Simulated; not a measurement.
# The vacancy V_H (site 1) in BeH2 (Ibam) at charge 0, part 2 of 2

How does the lattice of BeH2 (Ibam) respond to V_H (site 1) at charge 0, and which states lie at the filling edge? The model is a cell of 36 host atoms with 1 H taken out.

Plane-wave PAW DFT, PBEsol; relaxation and single points of a defect supercell.

So far: The structure; Relaxing the atoms, PBEsol.

### Step 2. Relaxing the atoms, PBEsol (continued)

Level of this step: plane-wave PAW DFT, PBEsol; relaxation of all atoms of a defect supercell.

Step by step:

```csv
step,energy less that of the first step (eV),largest force component (eV/Å)
1,0.0000,1.0038
2,-0.2567,0.4754
3,-0.2743,0.4931
4,-0.3170,0.0928
5,-0.3200,0.0153
6,-0.3209,0.0127
7,-0.3226,0.0396
8,-0.3251,0.0683
9,-0.3273,0.0964
10,-0.3306,0.0940
11,-0.3354,0.0927
12,-0.3366,0.0375
13,-0.3371,0.0182
14,-0.3372,0.0040
```

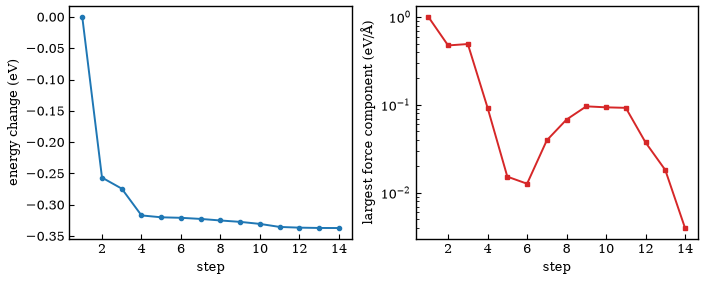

Energy and largest force along the relaxation.

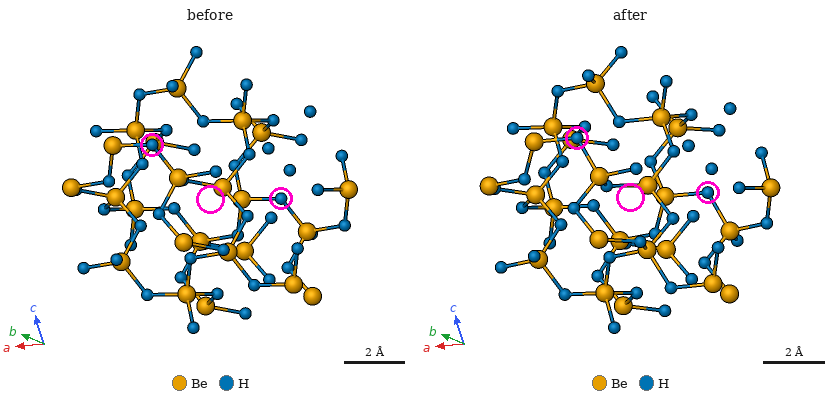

Before and after: the atoms that start within 5 Å of the centre. H12, which moves most, is ringed if it is among them. A ring with no atom in it marks the empty centre. Bonds to atoms that aren't drawn are left out.

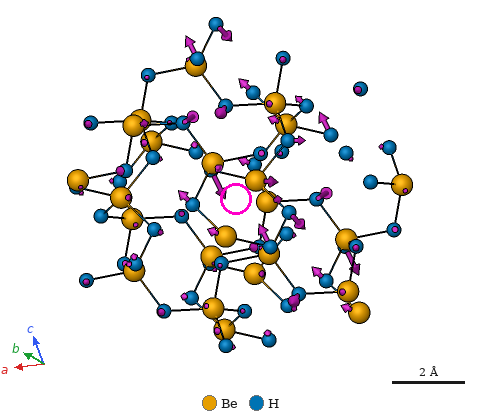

Displacements in the relaxation from the typed sites near the centre, exaggerated, the mean shift taken out; the longest in the cell stands for 0.54 Å. A ring marks the centre wherever it is empty. Bonds to atoms that aren't drawn are left out.

The atoms that moved most (Å, from the sites as typed, ahead of the random displacement, the mean shift of all atoms taken out):

| atom | dx | dy | dz | length |
| --- | --- | --- | --- | --- |
| H12 | 0.024 | 0.149 | -0.523 | 0.544 |
| H14 | -0.028 | -0.054 | 0.362 | 0.367 |
| H8 | -0.074 | 0.315 | 0.025 | 0.324 |
| H17 | -0.074 | 0.244 | -0.117 | 0.280 |
| H16 | 0.080 | -0.213 | -0.076 | 0.240 |
| Be1 | -0.137 | 0.079 | -0.101 | 0.188 |
| H7 | 0.090 | -0.158 | 0.020 | 0.183 |
| H10 | 0.106 | -0.096 | 0.060 | 0.155 |

Final coordinates:

```xyz
35
Lattice="7.9867 0.0000 0.0000 1.9967 -4.3787 3.7689 1.9967 -4.3787 -3.7689" Properties=species:S:1:pos:R:3 pbc="T T T"
Be    3.8615   -4.3046   -1.9895
Be    4.0988   -4.4818    1.9396
Be    6.3963   -7.2630   -0.0887
Be    3.5526   -2.9384   -0.0118
Be    4.4559   -5.7716   -0.0742
Be    1.5445   -1.5066    0.0650
H     5.0495   -5.3262    1.1768
H     4.8852   -4.8535   -1.1393
H     3.1007   -5.2617    2.6103
H     5.0651   -3.6954    2.6645
H     4.9594   -2.8084    0.0329
H     5.0570   -7.0351   -0.5266
H     3.0470   -5.9399   -0.0655
H     2.9371   -1.6380    0.3584
H     2.8898   -5.1470   -2.6155
H     3.1176   -3.8123    1.0810
H     2.9637   -3.3560   -1.2816
Be    7.9643   -4.3515   -1.9497
Be    8.0225   -4.4140    1.9587
Be   10.4620   -7.2532   -0.0242
Be    7.5286   -2.9662    0.0208
Be    8.4532   -5.8403    0.0245
Be    5.5415   -1.5101    0.0316
H     9.0040   -5.2140    1.2113
H     8.9239   -5.1233   -1.1501
H     7.0299   -5.1868    2.6423
H     9.0057   -3.6235    2.6264
H     8.9358   -2.8206    0.0662
H     9.0411   -7.1804   -0.0617
H     7.0588   -6.0218    0.1252
H     6.9568   -1.6135    0.0864
H     6.9849   -5.1489   -2.6157
H     8.9645   -3.5750   -2.6266
H     7.0215   -3.6851    1.1744
H     6.9919   -3.5534   -1.1948
```

The largest force component ends at 0.0040 eV/Å, within the tolerance of 0.01 eV/Å. The energy fell by 0.34 eV, counted from the randomly displaced start.

The atoms nearest to the centre after the run:

| atom | distance (Å) |
| --- | --- |
| Be1 | 1.443 |
| Be3 | 1.540 |
| H8 | 1.936 |
| H30 | 2.212 |
| H10 | 2.270 |
| H17 | 2.404 |
| H35 | 2.480 |
| H29 | 2.548 |
| H14 | 2.552 |
| H32 | 2.557 |
| H15 | 2.583 |

### Step 3. Single point on the relaxed structure

The relaxed structure is kept and the sampling changed to a 2×2×2 shifted mesh. This run also reports how far each state near the gap is spread, and the spin density at the nuclei.

The sampling is now a 2×2×2 shifted mesh.

The input, q0_M1.point/input.yaml:

```yaml
crystal:
  checkpoint: "../q0_M1.relax_smeared.run"
  host: checkpoint
basis:
  ecutwfc: 420
  xc_grid: 2
hamiltonian:
  xc: pbesol
kpoints:
  mp_grid: { grid: [2, 2, 2], shift: [0.5, 0.5, 0.5] }
magnetization:
  spin_polarized: true
  initial_magnetization: 1
  spin_locking: { lock_magnetization: hard }
scf:
  occupations: { method: fermi_dirac, width: 0.01 }
  max_iter: 80
output:
  forces: true
  eigenvalues: true
  charged_corrections:
    epsilon: [3.63, 3.74, 3.59]
    static_epsilon: [4.37, 5.16, 5.26]
    defect_position: [0.415093, 0.064445, 0.756454]
  eigenstates: { localisation: true }
  populations: true
  efg: {}
  band_densities: [{ bands: [v1, v1] }, { bands: [c1, c1] }]
  write_density: true
  write_potential: true
  volumetric_format: npy
checkpoint:
  read: "../q0_M1.relax_smeared.run"
  write: "../q0_M1.point.run"
  compress: false
  write_wavefunctions: false
  write_every: 100000
```

On the command line:

```bash
> dft run input.yaml --threads 4 --pin off --max-ram 7536MiB --backend cpu --events-out ev --progress --plain --runs-dir out
```

Numbers of over 12 decimals in the logs are rounded to 6 here.

Output:

```text
[...]
crystal.checkpoint: the structure is that of <dir>, a `relax` run, at its step 14: its result, under pbesol at a charge of 0 e; 35 atoms read, 0 with a starting moment; crystal.structure_sha256 for this input is
[...]
Crystal: 35 atoms, lattice volume = 263.603 Å³
Basis set: ecut = 420 eV, 5163 PW (Γ), exchange–correlation on 108×90×90 points (8 copies of the dense FFT grid, shifted against one another)
Bands: 59, of which v1, the nominal top of the filled ones, is band 24 counted from 1 (23 counted from 0)
Symmetry: 1 space group operations
[...]
k-points: 4 of 8 (time reversal used)
[...]
Starting moments: Σ|m| = 1 μB on 35 of 35 sites; this step starts from the density that it was given
[...]
iter 1 solved again at ethr=1.03e-4 eV; its pass at ethr=3.10e-3 eV (dr2=4.85e-2 eV) is discarded
[...]
SCF iter   6: F=-1443.509081 eV  HF=-1443.509081 eV  |F-HF|=2.55e-9  |Δ(HF+E_count)|=   2.65e-7  Δρ=9.00e-7 (↑9.00e-7 ↓8.47e-7)  dr2=1.13e-8  dr2_m=2.79e-10  M=1.000 μB ∫|m|=1.038 μB  ethr=2.13e-10  ⟨swp⟩=12.4  Hψ=2595  notcnv=0
SCF 1 converged in 6 iterations: F = -1443.509081 eV  dr2 = 1.13e-8
[...]
SCF converged after 6 iterations
Stability checked in part: among states of this total moment the steps that led to this state did not find it unstable. No probe was made; neither looks for a lower state of another moment (fixed_total_moment; see scf.lower_state_search)
Magnetization: 1.0000 μB (24.0000 up, 23.0000 down)
Absolute magnetization: 1.0380 μB (∫|ρ↑−ρ↓|, with the PAW one-centre terms)
[...]
Per-site moments (μB) at R_I (Å): [(0.043550, 0.590014), (0.000737559, 0.591197), (0.041834, 0.587014), [... 32 left out ...]
Free energy (F): -1443.509081 eV
[...]
Internal energy: -1443.509081 eV  (E = F + TS)
E sigma→0 (E₀):  -1443.509081 eV
Fermi energy:    1.887298 (↑ 2.910923, ↓ 0.736270) eV
[...]
--- Forces (eV/Å), atoms counted from 1 ---
  atom   1  Be    -0.12634094     0.14959285     0.40958518
  atom   2  Be    -0.02221496    -0.01107001    -0.43761442
  atom   3  Be     0.15540431    -0.17071387    -0.11509363
  [... 4 atoms left out ...]
  atom   8  H     -0.03505243    -0.05885673    -0.00407477
  [... 1 atom left out ...]
  atom  10  H     -0.09697284     0.10565808     0.08136545
  [... 3 atoms left out ...]
  atom  14  H      0.16061192    -0.11514186    -0.15135425
  [... 2 atoms left out ...]
  atom  17  H      0.24550999    -0.11502341    -0.05045834
  [... 11 atoms left out ...]
  atom  29  H     -0.13553897     0.10495075     0.02169006
  atom  30  H     -0.20429335     0.04165366     0.02821531
  [... 1 atom left out ...]
  atom  32  H      0.07568670    -0.08102186    -0.08598209
  [... 2 atoms left out ...]
  atom  35  H      0.19251064    -0.05983384     0.00618287
  max |Σ_I F_I| component: 1.36e-5 eV/Å
--- PAW observables at the nuclei: V_zz in 10²¹ V/m², potentials from the cell's mean, atoms counted from 1 ---
  atom   1  Be V_zz =    +0.273785   η = 0.8241   by run symmetry: allowed
            electrostatic potential = -235.887654 V   contact ρ = 235.866101 e/Å³   contact ρ_s (e/Å³): all electrons +0.452269, valence +0.521554
  [... 2 lines on atoms farther from the defect left out ...]
  atom   3  Be V_zz =    +0.258577   η = 0.0287   by run symmetry: allowed
[...]
atom   8  H  V_zz =    +1.140749   η = 0.4669   by run symmetry: allowed
[...]
atom  10  H  V_zz =    +1.034724   η = 0.6495   by run symmetry: allowed
[...]
atom  14  H  V_zz =    +1.122665   η = 0.5016   by run symmetry: allowed
[...]
atom  17  H  V_zz =    +0.953427   η = 0.6828   by run symmetry: allowed
[...]
atom  29  H  V_zz =    +1.182383   η = 0.4975   by run symmetry: allowed
[...]
atom  30  H  V_zz =    +1.473872   η = 0.3664   by run symmetry: allowed
[...]
atom  32  H  V_zz =    +1.107400   η = 0.5737   by run symmetry: allowed
[...]
atom  35  H  V_zz =    +1.054200   η = 0.5514   by run symmetry: allowed
[...]
--- Band table (eV; the first three rows and the last of 8) ---
[...]
[... further k-points left out ...]
--- Löwdin populations: 35 sites ---
  site symbol       q [e]    m [muB]
     0     Be      0.7414     0.2070
     1     Be      0.5918     0.0022
     2     Be      0.7292     0.2179
  [... 4 atoms left out ...]
     7      H      1.5812    -0.0021
  [... 1 atom left out ...]
     9      H      1.5617     0.0168
  [... 3 atoms left out ...]
    13      H      1.5736     0.0013
  [... 2 atoms left out ...]
    16      H      1.5671     0.0137
  [... 11 atoms left out ...]
    28      H      1.5845     0.0006
    29      H      1.6016     0.0108
  [... 1 atom left out ...]
    31      H      1.5694     0.0003
  [... 2 atoms left out ...]
    34      H      1.5733     0.0006
  spilling = 0.071208 (of n_electrons = 47.000000)
--- Band densities, each state counted as filled ---
  window                                       electrons  max residual (eV)  cut levels
  bands: [v1, v1]                    1.000000 + 1.000000             6.6e-5           0
  bands: [c1, c1]                    1.000000 + 1.000000             3.5e-4           0
```

It took 7.3 s on 4 threads of Arm Neoverse V2, shared host; peak memory 0.69 GiB.

The column dr2 measures how far the density is from self-consistency, as an energy; F and HF (Harris–Foulkes) agree once it is small.

Under PBEsol at a 2×2×2 shifted mesh the largest force component on this structure is 0.48 eV/Å, so it isn't at rest in these settings.

From eigenstates.tsv, first k-point; energies on the run's zero. The participation number counts the atoms that a state is spread over, of 35; bands count from 0.

| spin | band | energy (eV) | occupation | participation | largest share on | share |
| --- | --- | --- | --- | --- | --- | --- |
| down | 17 | -1.864 | 1.00 | 23.3 | H17 | 0.10 |
| down | 18 | -1.720 | 1.00 | 21.4 | H11 | 0.09 |
| down | 19 | -1.661 | 1.00 | 19.3 | H7 | 0.13 |
| down | 20 | -1.635 | 1.00 | 21.0 | H24 | 0.11 |
| down | 21 | -1.437 | 1.00 | 16.8 | H35 | 0.09 |
| down | 22 | -1.200 | 1.00 | 20.7 | H12 | 0.10 |
| down | 23 | 2.850 | 0.00 | 7.2 | Be1 | 0.25 |
| down | 24 | 4.896 | 0.00 | 31.7 | H29 | 0.06 |
| down | 25 | 4.999 | 0.00 | 30.9 | H16 | 0.05 |
| down | 26 | 5.092 | 0.00 | 32.0 | H11 | 0.05 |
| down | 27 | 5.194 | 0.00 | 31.4 | H28 | 0.05 |
| up | 18 | -1.748 | 1.00 | 21.7 | H11 | 0.09 |
| up | 19 | -1.691 | 1.00 | 19.4 | H7 | 0.13 |
| up | 20 | -1.672 | 1.00 | 23.0 | H24 | 0.10 |
| up | 21 | -1.451 | 1.00 | 16.2 | H35 | 0.09 |
| up | 22 | -1.238 | 1.00 | 21.5 | H14 | 0.09 |
| up | 23 | 1.243 | 1.00 | 5.6 | Be3 | 0.29 |
| up | 24 | 4.828 | 0.00 | 32.8 | H29 | 0.05 |
| up | 25 | 4.929 | 0.00 | 31.1 | H12 | 0.05 |
| up | 26 | 5.032 | 0.00 | 32.1 | H13 | 0.05 |
| up | 27 | 5.091 | 0.00 | 30.6 | Be21 | 0.05 |
| up | 28 | 5.169 | 0.00 | 31.8 | Be3 | 0.06 |

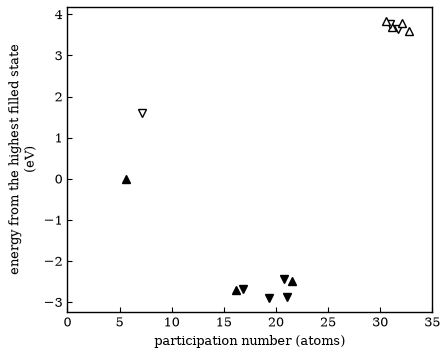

States next to the filling edge at the first k-point: energy against spread. Filled marks are occupied, open marks empty; triangles up and down are the spins.

Under PBEsol at the first k-point of a 2×2×2 shifted mesh, the highest filled state is spin up, spread over 6 of 35 atoms, and the lowest empty one, 1.61 eV above it, is spin down, spread over 7 of 35 atoms.

Löwdin populations of the atoms near the centre, and their excess over far atoms of the same element, which can also hold differences between inequivalent host sites (the log counts sites from 0):

```
atom  distance from the centre (Å)  electrons  excess
 Be1                          1.44      0.741   0.155
 Be3                          1.54      0.729   0.143
  H8                          1.94      1.581   0.001
 H30                          2.21      1.602   0.022
 H10                          2.27      1.562  -0.018
 H17                          2.40      1.567  -0.013
 H35                          2.48      1.573  -0.007
 H29                          2.55      1.585   0.005
```

The largest moments in the atoms' spheres: Be1 0.04, Be3 0.04, H15 0.01, H16 0.01, H28 0.00, H9 0.00 μB.

Isotropic hyperfine couplings from the contact spin densities (Fermi contact term with core polarisation, no dipolar part), the largest:

| atom | isotope | distance from the centre (Å) | contact spin density (e/Å³) | A (MHz) |
| --- | --- | --- | --- | --- |
| Be3 | 9Be | 1.54 | 0.454 | -42.3 |
| Be1 | 9Be | 1.44 | 0.452 | -42.1 |
| H15 | 1H | 2.58 | 0.0485 | 32.1 |
| H16 | 1H | 4.13 | 0.0237 | 15.7 |
| H28 | 1H | 4.27 | 0.0229 | 15.2 |
| H9 | 1H | 3.41 | 0.0206 | 13.7 |
| H8 | 1H | 1.94 | -0.0149 | -9.9 |
| H25 | 1H | 4.17 | 0.0147 | 9.7 |
| H11 | 1H | 2.76 | 0.00886 | 5.9 |
| H17 | 1H | 2.40 | 0.00858 | 5.7 |

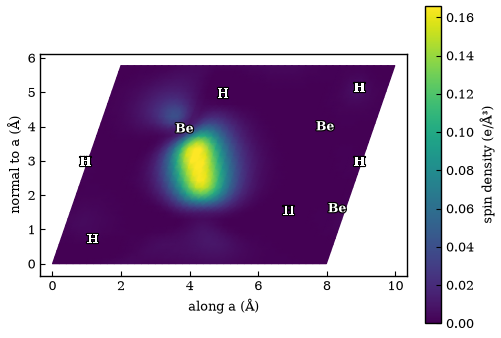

Spin density in the ab plane at fractional z = 0.756, through the centre, with atoms of Be and H within 0.45 Å of it.

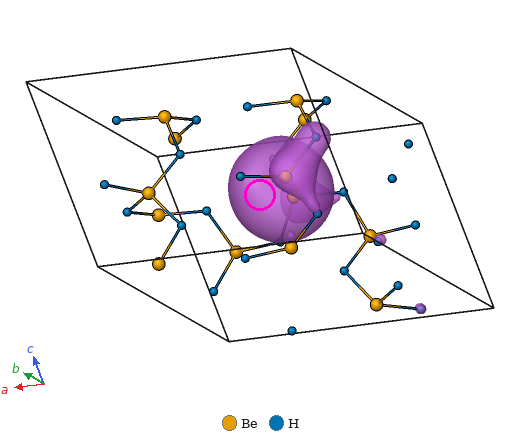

Surface of spin density = 0.012 e/Å³, which holds about 70 % of the integral of its size. A ring marks the centre wherever it is empty. Bonds to atoms that aren't drawn are left out.

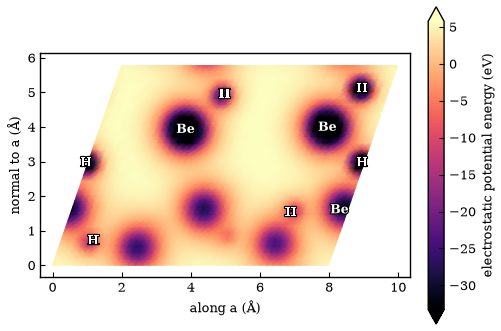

Electrostatic potential energy in the ab plane at fractional z = 0.756, through the centre, with atoms of Be and H within 0.45 Å of it. With pseudopotentials it is smooth inside the atoms' cores, unlike the true potential.

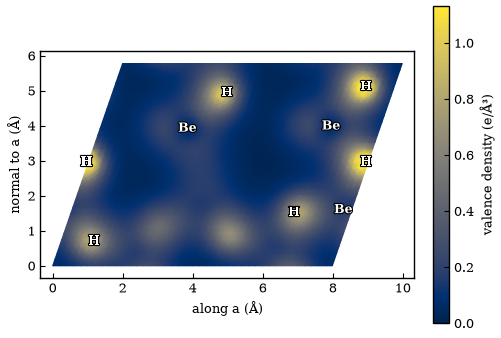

Valence density in the ab plane at fractional z = 0.756, through the centre, with atoms of Be and H within 0.45 Å of it. It is the smooth field of the valence electrons, not physical close to the nuclei.

### Step 4. What came out

| Property | Result |
| --- | --- |
| charge | 0 |
| total moment | 1.00 μB, locked in the input |
| energy gained in the first finished relaxation of this state as set up | 0.34 eV, from the randomly displaced start |
| largest displacement from the ideal sites | 0.54 Å |
| atoms nearest to the centre | Be 1.44, Be 1.54, H 1.94, H 2.21, H 2.27, H 2.40 Å |
| highest filled state at the first k-point | spin up, spread over 6 of 35 atoms |
| lowest empty state at the first k-point | 1.61 eV above it, spin down, spread over 7 of 35 atoms |

At charge 0 the cell relaxes by 0.34 eV from its start (a figure that depends in part on that start) in its first finished relaxation; after the last one (PBEsol) atoms stand up to 0.54 Å from the ideal sites; at the first k-point the highest filled state is spread over 6 of 35 atoms and the lowest empty one lies 1.61 eV above it. place-levels (PBEsol) holds charge 0 at 1 μB. The energy fell by 0.337 eV from the randomly displaced start; against the sites as typed, H12 ends farthest off, by 0.54 Å, once the mean shift is taken out. What this leaves open: the images are only 6.1 Å apart; PBEsol makes the gap too small and tends to spread out bound carriers; force components of up to 0.48 eV/Å remain in a run at the final settings.

[Logs are printed without paths, hosts, clocks, repeated set-up lines and the standing remarks that a program may print on its own settings, such as how far it seeks lower states.]

[Hosts, paths, dates, database ids (printed as entryN), source tags and the programs' standing remarks are cut or masked in the printed files.]

[A defect's name tells the site on which it was built; relaxed atoms can leave that site.]

[For some hosts the program warned that the k-mesh of the response run may be too coarse for force constants and the static dielectric constant; such warnings are not shown here.]
